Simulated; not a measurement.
## PbTe (Fm-3m): birefringence under uniaxial strain

Cubic PbTe (Fm-3m) is strained along the cube axis z = [001] with x and y held fixed, and the static electronic response is computed along x and z.

Cell: a, b, c = 4.569, 4.569, 4.569 Å (primitive vectors), 2 atoms.

Method: PBE, independent particles, k-mesh 6×6×6 with interpolation inside its cells, Gaussian parameter 0.1 eV.

Launch of the response step: `dft run input.yaml --threads 4 --pin off --max-ram 8192MiB --backend cpu --events-out ev --progress --plain --runs-dir out`. The series took 2.3 min in all, on 4 threads of Arm Neoverse V1 (shared host).

| strain along z (%) | ε∞ along x | ε∞ along z | ε_z − ε_x |
| --- | --- | --- | --- |
| -2.0 | 29.7831 | 31.5777 | +1.7946 |
| -1.0 | 29.4851 | 30.3628 | +0.8777 |
| +0.0 | 29.2474 | 29.2474 | +0.0000 |
| +1.0 | ? | ? | ? |
| +2.0 | 28.9012 | 27.2629 | -1.6383 |
| +3.0 | 28.7767 | 26.3754 | -2.4013 |

To first order the splitting is linear in the strain, ε_z − ε_x = −ε² (p₁₁ − p₁₂) · strain.

Working, on the rows shown:

| x = strain | y = ε_z − ε_x |
| --- | --- |
| -0.02 | 1.7946 |
| -0.01 | 0.8777 |
| 0 | 0 |
| 0.02 | -1.6383 |
| 0.03 | -2.4013 |

Means: x̄ = 0.004, ȳ = -0.27346. Σ(x − x̄)(y − ȳ) = -0.144, Σ(x − x̄)² = 0.00172. Slope = -0.144 / 0.00172 = -83.72; intercept = ȳ − slope · x̄ = 0.061435. The line misses the rows shown by at most 0.061.

**Question.** Predict the last column of the withheld row from the fit.

**Answer.** At x = 0.01 the line gives y = -0.7758. The run gave -0.8381, so the interpolation is off by 0.062, 1.5 % of the range in the table.

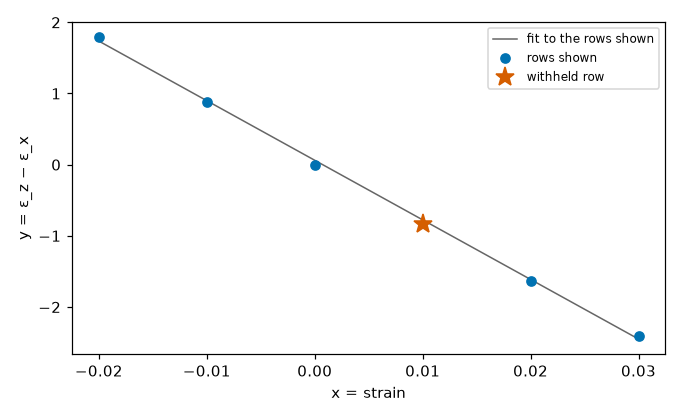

Between the rows on either side of x = 0 the slope is (-0.8381 − 0.8777) / (0.01 − (-0.01)) = -85.79. So p₁₁ − p₁₂ = +85.79 / 29.25² = +0.100, and 1 % of strain gives n_z − n_x = -0.0793. These are long-wavelength values at fixed fractional positions; over small gaps they hang strongly on the gap. Excitons are left out and so are local fields. Spin-orbit coupling is left out.
